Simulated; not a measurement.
# Run report: TiCo, single-point calculation

The run: single-point calculation of TiCo (Pm-3m, 2 atoms in the cell). Method and program: DFT PBEsol, scalar-relativistic, plane waves, PAW, spin-polarised.

The structure derives from a Materials Project entry. Figures and captions count atoms from 1; the log counts them from 0 in places.

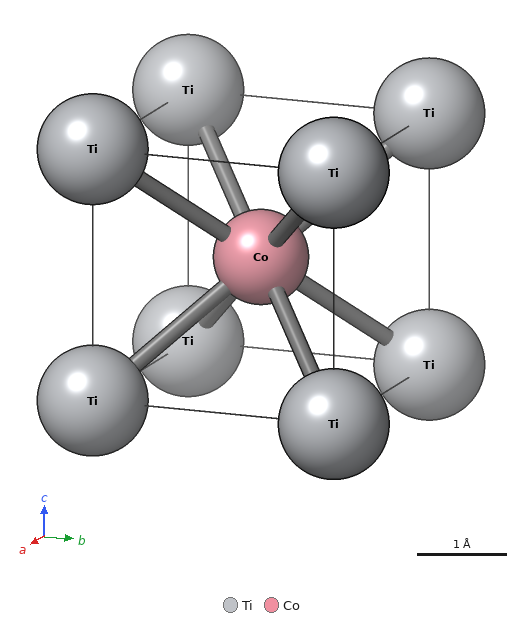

Fig. 1: The structure as given in the input (ball-and-stick view of the cell of the calculation, seen slightly off an axis). Near neighbours in the crystal (not all of them lie inside the picture): Ti has 8 Co at 2.54 Å; Co has 8 Ti at 2.54 Å.

Input:
```yaml
crystal:
  lattice:
    - [2.9385073288, 0.0, 0.0]
    - [0.0, 2.9385073288, 0.0]
    - [0.0, 0.0, 2.9385073288]
  atoms:
    - { symbol: Ti, position: [0.0, 0.0, 0.0] }
    - { symbol: Co, position: [0.5, 0.5, 0.5], spin: 0.75 }
basis:
  ecutwfc: 420
kpoints:
  mp_grid: { grid: [22, 22, 22] }
hamiltonian:
  xc: pbesol
scf:
  occupations: { method: gaussian, width: 0.15 }
output:
  forces: true
  stress: true
  eigenvalues: true
  populations: true
  write_density: true
  write_potential: true
  elf: true
  volumetric_format: npy
magnetization:
  spin_polarized: true
```

Machine: 1 thread of Intel Xeon (Granite Rapids), 32 GiB of memory available, shared host.

Command:
```bash
dft run input.yaml --threads 1 --pin off --max-ram 2560MiB --backend cpu --events-out ev --progress --plain --runs-dir out
```

What the program printed:
```
Engine: dft, x86_64-unknown-linux-gnu
Pseudopotentials: kind: paw
Pseudopotential: Ti, paw, valence charge 12, recommended cutoff 420 eV (normal), Ti.paw
Pseudopotential: Co, paw, valence charge 17, recommended cutoff 420 eV (normal), Co.paw
Functional definition: PBEsol
  exchange = pbesol_x
  correlation = pbesol_c
Crystal: 2 atoms, lattice volume = 25.373 Å³
Basis set: ecut = 420 eV, 485 PW (Γ), exchange–correlation on 40×40×40 points (8 copies of the dense FFT grid, shifted against one another)
Bands: 19, of which v1, the nominal top of the filled ones, is band 15 counted from 1 (14 counted from 0)
Symmetry: 48 space group operations
Space group: Pm-3m (ITA 221), of the structure as read, at distance tolerance 2.9e-5 Å
Magnetic group: BNS 221.92 (UNI 1594), of the structure as read, at distance tolerance 2.9e-5 Å
k-points: 364 of 10648
Non-local potential: Ti, projectors of the file, l = 0: 3, l = 1: 2, l = 2: 3, l = 3: 1
Non-local potential: Co, projectors of the file, l = 0: 3, l = 1: 2, l = 2: 3, l = 3: 1
PAW form: soft (Blöchl's): semilocal exchange-correlation on the pseudo side does not see the compensation charge
PAW frozen core: Ti, regenerated for the run's functional, and the local potential with it (the file was generated under x = pbe(κ = 0.804, μ = 0.2195149727645171), c = pbe(β = 0.06672455060314922))
PAW frozen core: Co, regenerated for the run's functional, and the local potential with it (the file was generated under x = pbe(κ = 0.804, μ = 0.2195149727645171), c = pbe(β = 0.06672455060314922))
PAW one-centre angular grid: Ti, 590 points (default); XC on 64 Gauss nodes
PAW one-centre angular grid: Co, 590 points (default); XC on 64 Gauss nodes
Initial density: superposition of atomic densities (chi_scale 0.1, normalization cell)
Starting moments: Σ|m| = 0.75 μB on 1 of 2 sites
Initial wavefunctions: pseudopotential atomic-orbital guess
Functional: x = pbesol(κ = 0.804, μ = 0.12345679012345678), c = pbesol(β = 0.046)
SCF iter   1: F=—  HF=-7567.743789 eV  |F-HF|=—  |Δ(HF+E_count)|=         —  Δρ=8.73e-2 (↑3.72e-2 ↓8.73e-2)  dr2=2.21e0  dr2_m=2.27e-1  M=0.887 μB ∫|m|=1.040 μB  β_m=0.30  ethr=3.10e-3  ⟨swp⟩=3.9  Hψ=51752  notcnv=0
Mixer restart at iter 1: flushing history
preconditioner: auto → none  [metal: Δε(μ)=0.002 eV  Ē_g=4.678 eV  σ=0.150 eV  W_gap=0.01  n_scr=6 (ndim 8)  ℏωp=26.6 eV  f_vac=0.000  D(μ)=1.36/eV (n_scr^D=18)  sad-step TF]
SCF iter   2: F=—  HF=-7566.875348 eV  |F-HF|=—  |Δ(HF+E_count)|=   8.68e-1  Δρ=3.34e-2 (↑3.28e-2 ↓3.34e-2)  dr2=7.68e-1  dr2_m=9.74e-2  M=0.854 μB ∫|m|=1.012 μB  β_m=0.36  ethr=3.10e-3  ⟨swp⟩=2.1  Hψ=26893  notcnv=0  defer=93
SCF iter   3: F=—  HF=-7567.350619 eV  |F-HF|=—  |Δ(HF+E_count)|=   4.75e-1  Δρ=2.91e-2 (↑7.88e-3 ↓2.91e-2)  dr2=1.17e-1  dr2_m=6.19e-2  M=0.867 μB ∫|m|=1.051 μB  β_m=0.37  ethr=2.65e-3  ⟨swp⟩=2.6  Hψ=24440  notcnv=0  defer=92
SCF iter   4: F=—  HF=-7567.439493 eV  |F-HF|=—  |Δ(HF+E_count)|=   8.89e-2  Δρ=1.39e-2 (↑1.39e-2 ↓9.58e-3)  dr2=1.02e-1  dr2_m=4.61e-3  M=0.822 μB ∫|m|=0.988 μB  β_m=0.45  ethr=4.04e-4  ⟨swp⟩=2.0  Hψ=22118  notcnv=0  defer=73
SCF iter   5: F=—  HF=-7567.605914 eV  |F-HF|=—  |Δ(HF+E_count)|=   1.66e-1  Δρ=1.63e-2 (↑9.89e-3 ↓1.63e-2)  dr2=1.48e-1  dr2_m=2.81e-3  M=0.776 μB ∫|m|=0.932 μB  β_m=0.73  ethr=3.53e-4  ⟨swp⟩=2.1  Hψ=18709  notcnv=0  defer=73
SCF iter   6: F=—  HF=-7567.702038 eV  |F-HF|=—  |Δ(HF+E_count)|=   9.61e-2  Δρ=1.29e-2 (↑4.06e-3 ↓1.29e-2)  dr2=6.62e-2  dr2_m=5.12e-3  M=0.723 μB ∫|m|=0.862 μB  β_m=0.70  ethr=3.53e-4  ⟨swp⟩=2.0  Hψ=20925  notcnv=0  defer=69
SCF iter   7: F=—  HF=-7567.722797 eV  |F-HF|=—  |Δ(HF+E_count)|=   2.08e-2  Δρ=8.30e-4 (↑6.79e-4 ↓8.30e-4)  dr2=2.96e-4  dr2_m=3.54e-5  M=0.694 μB ∫|m|=0.811 μB  β_m=0.83  ethr=2.28e-4  ⟨swp⟩=2.1  Hψ=22470  notcnv=0  defer=55
SCF iter   8: F=—  HF=-7567.723919 eV  |F-HF|=—  |Δ(HF+E_count)|=   1.12e-3  Δρ=3.68e-4 (↑3.68e-4 ↓3.66e-4)  dr2=1.88e-6  dr2_m=3.06e-5  M=0.681 μB ∫|m|=0.792 μB  β_m=0.91  ethr=1.02e-6  ⟨swp⟩=2.0  Hψ=25753  notcnv=0  defer=55
SCF iter   9: F=—  HF=-7567.723953 eV  |F-HF|=—  |Δ(HF+E_count)|=   3.44e-5  Δρ=1.48e-4 (↑1.48e-4 ↓7.01e-5)  dr2=6.85e-6  dr2_m=2.07e-6  M=0.677 μB ∫|m|=0.785 μB  β_m=0.95  ethr=6.47e-9  ⟨swp⟩=2.7  Hψ=26969  notcnv=0  defer=55
SCF iter  10: F=—  HF=-7567.723953 eV  |F-HF|=—  |Δ(HF+E_count)|=   3.48e-7  Δρ=2.42e-5 (↑8.11e-6 ↓2.42e-5)  dr2=1.50e-7  dr2_m=2.03e-8  M=0.676 μB ∫|m|=0.783 μB  β_m=0.98  ethr=6.47e-9  ⟨swp⟩=2.1  Hψ=18962  notcnv=0  defer=55
SCF iter  11: F=—  HF=-7567.723953 eV  |F-HF|=—  |Δ(HF+E_count)|=   4.24e-8  Δρ=9.60e-6 (↑4.12e-6 ↓9.60e-6)  dr2=3.87e-8  dr2_m=4.29e-9  M=0.675 μB ∫|m|=0.783 μB  β_m=0.85  ethr=5.16e-10  ⟨swp⟩=2.0  Hψ=21382  notcnv=0  defer=55
SCF iter  12: F=—  HF=-7567.723953 eV  |F-HF|=—  |Δ(HF+E_count)|=   1.10e-8  Δρ=3.64e-6 (↑2.40e-6 ↓3.64e-6)  dr2=7.76e-9  dr2_m=1.68e-10  M=0.675 μB ∫|m|=0.783 μB  β_m=0.93  ethr=1.34e-10  ⟨swp⟩=1.7  Hψ=16688  notcnv=0  defer=55
SCF iter  13: F=-7567.723953 eV  HF=-7567.723953 eV  |F-HF|=6.08e-9  |Δ(HF+E_count)|=   1.59e-9  Δρ=3.76e-6 (↑2.05e-6 ↓3.76e-6)  dr2=6.62e-9  dr2_m=2.07e-10  M=0.675 μB ∫|m|=0.783 μB  ethr=2.68e-11  ⟨swp⟩=5.2  Hψ=69682  notcnv=0
SCF 1 converged in 13 iterations: F = -7567.723953 eV  dr2 = 6.62e-9
  greatest PAW one-centre occupation: 1.001 electrons in one spin orbital (limit 2), on the Co atom at site 1 (counted from 0), in its partial waves of l = 1
```

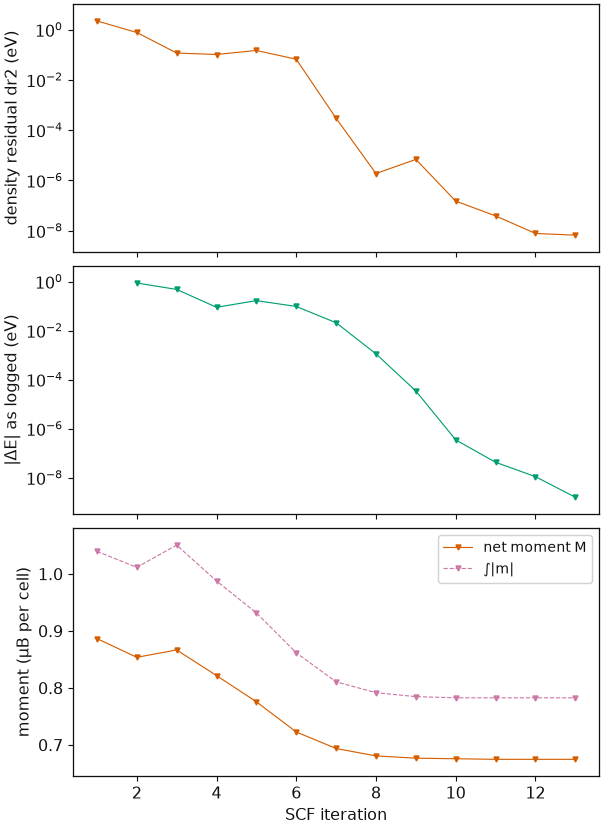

Fig. 2: Convergence of the self-consistent field: density residual dr2, size of the energy change and magnetic moment against the SCF iteration. The residual comes down, with one marked jump up, by a factor of about 4, at step 9. The net moment goes from 0.9 to 0.7 μB per cell.

```
the search or the solves at the SCF's close seem to have found levels that the self-consistency loop had missed (the run counts 1). By its estimate they hold under 1e-12 electrons; where the run keeps them, the occupations were computed again with them
SCF converged after 13 iterations
Magnetization: 0.6755 μB (14.8377 up, 14.1623 down)
Absolute magnetization: 0.7883 μB (∫|ρ↑−ρ↓|, with the PAW one-centre terms)
Spin contamination: 0.0390 ħ² per cell (⟨S²⟩ above its minimum at these occupations)
Per-site moments (μB) at R_I (Å): [(-0.0036996685504929604, 1.0497390733283654), (0.7145887716743494, 1.0497390733283654)]
Free energy (F): -7567.723953 eV
Harris-Foulkes:  -7567.723953 eV  (|F-HF|=6.08e-9)
Internal energy: -7567.699210 eV  (E = F + TS)
E sigma→0 (E₀):  -7567.711581 eV
Entropy (-TS):   -0.024743 eV (-12.372 meV/atom)
Fermi energy:    17.467229 eV
--- Per-component energies (eV) ---
  E_band       = -379.065871
  E_kinetic    = 732.103781
  E_local      = -3792.366110  (includes V_loc(G=0)·N_el)
  E_nonlocal   = 463.051077
  E_hartree    = 1603.145200
  E_xc         = -256.497092
  E_vxc        = -328.741053  (∫ρ·V_xc dr)
  E_paw        = -2505.647811  (= ΣΔE_a)
  E_vpaw       = -659.399150  (= ΣTr[D̂ρ^β])
  E_aug_tail   = 0.000181  (compensation charges beyond the density's cutoff)
  E_ewald      = -3811.816240
  E_core_change = 0.327804  (= ΣΔE_core)
  E_smearing   = -0.024743  (= −TS)
  E_closure    = -0.000000  (closes the sum)
  Σ components = -7567.723953   (vs F -7567.723953, Δ=0.00e0)
--- Forces (eV/Å), atoms counted from 1 ---
  atom   1  Ti    -0.00000000     0.00000000    -0.00000000
  atom   2  Co     0.00000000    -0.00000000    -0.00000000
  max |Σ_I F_I| component: 5.42e-29 eV/Å
--- Stress (GPa, compression-positive) ---
        0.251810      -0.000000       0.000000
       -0.000000       0.251810       0.000000
        0.000000       0.000000       0.251810
  P = ⅓ Tr σ = 0.2518 GPa (2.518 kbar)
--- Band table (eV; the first three rows and the last of 728) ---
  k-point 0 ↑: bands = ["-77.8230", "-41.2300", "-41.2300", "-41.2300", "-39.3389", "-15.5343", "-15.5343", "-15.5343", "9.5276", "13.1291", "13.1291", "15.6192", "15.6192", "15.6192", "18.0596", "18.0596", "20.3438", "20.3438", "20.3438"]
  k-point 1 ↑: bands = ["-77.8229", "-41.2308", "-41.2299", "-41.2299", "-39.3378", "-15.5418", "-15.5337", "-15.5337", "9.5707", "13.1472", "13.1498", "15.6159", "15.6159", "15.6266", "18.0387", "18.0684", "20.2800", "20.2800", "20.3344"]
  k-point 2 ↑: bands = ["-77.8228", "-41.2334", "-41.2297", "-41.2297", "-39.3344", "-15.5638", "-15.5322", "-15.5322", "9.6988", "13.2011", "13.2099", "15.6066", "15.6066", "15.6483", "17.9767", "18.0922", "20.1024", "20.1024", "20.3069"]
  k-point 363 ↓: bands = ["-76.9866", "-40.4419", "-40.4419", "-40.4419", "-39.2204", "-15.8030", "-15.8030", "-15.8030", "15.0373", "15.0373", "15.0373", "15.2106", "15.2106", "15.2106", "17.3045", "17.3045", "20.8282", "20.8282", "24.9217"]
--- Löwdin populations: 2 sites ---
  site symbol       q [e]    m [muB]
     0     Ti     11.8322    -0.0021
     1     Co     16.8249     0.7026
  spilling = 0.011825 (of n_electrons = 29.000000)
```

File populations.tsv:
```
# site	symbol	l	j	q_up	q_dn
# orbitals = lowdin
# n_electrons = 29.000000
# spilling = 0.011825
0	Ti	0_3S	-	0.961692	0.961365
0	Ti	0_4S	-	0.464550	0.466529
0	Ti	1_3P	-	2.995797	2.995895
0	Ti	2_3D	-	1.492995	1.493344
1	Co	0_3S	-	0.989164	0.989322
1	Co	0_4S	-	0.464169	0.440175
1	Co	1_3P	-	2.996477	2.996297
1	Co	2_3D	-	4.313912	3.635378
```

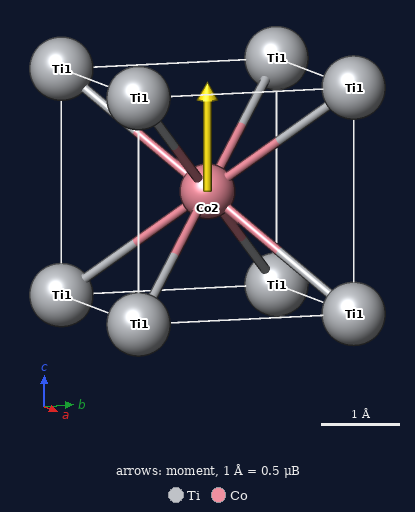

Fig. 3: Magnetic moments of the sites as yellow arrows (ball-and-stick view of the cell of the calculation, seen slightly off an axis; atoms are numbered from 1 in the order of the input); small moments hardly show. The run is collinear, so the axis drawn is arbitrary. Site moments: Co2 (0.71 μB). They are counted near the atoms and needn't add up to the moment of the cell.

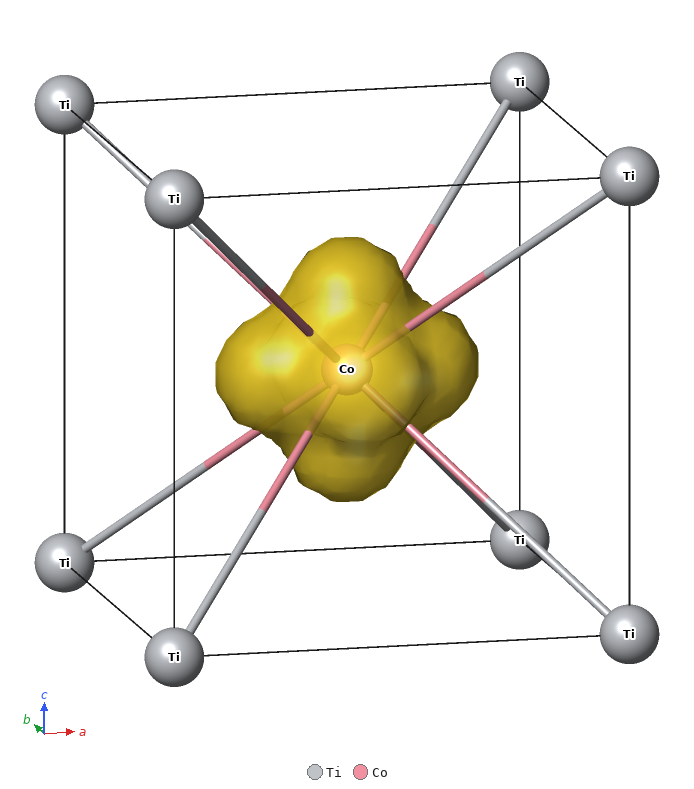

Fig. 4: Isosurface of the magnetisation density (up minus down) at +0.1 e/Å³ (yellow), seen slightly off an axis. Sticks mark near contacts. The outline is the cell set on symmetry axes. The cell of the calculation (2 atoms) carries 0.7 μB net. Core electrons are frozen (PAW), so the fields are smoothed inside the atomic spheres.

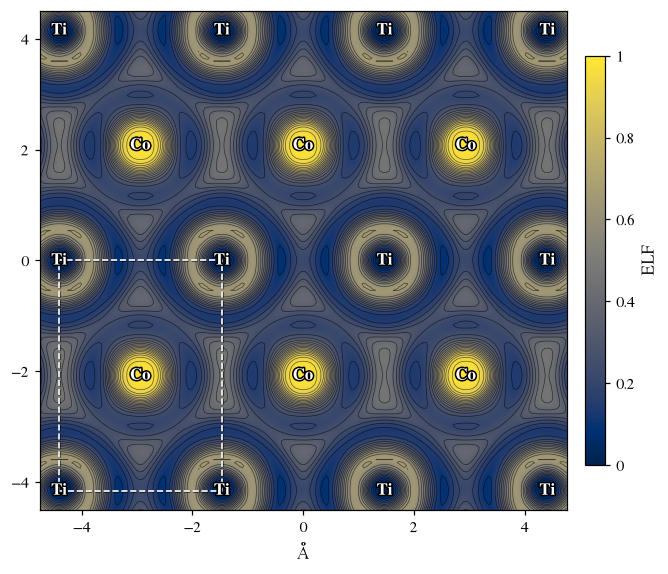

Fig. 5: Electron localisation function on the (101) plane of the conventional cell. Ti–Co (2.54 Å): the ELF is about 0.25 at the midpoint; no localised pair between them. The strong features right at Ti and Co lie inside the PAW spheres (semicore, d or f shells) and say nothing about bonding.

Results in brief:

| quantity | value |
| --- | --- |
| outcome | converged |
| space group (tolerance 0.01 Å) | Pm-3m (221) |
| electrons treated | 29 |
| free energy | −7567.7240 eV |
| Fermi energy | 17.467 eV |
| gap on the k-point mesh | none (metallic) |
| net moment of the cell | 0.68 μB |
| integrated absolute moment | 0.79 μB |
| pressure | 0.25 GPa |
| largest force (length of the vector) | under 0.001 eV/Å |
| wall time | 20 s |
| peak memory | 0.63 GiB |
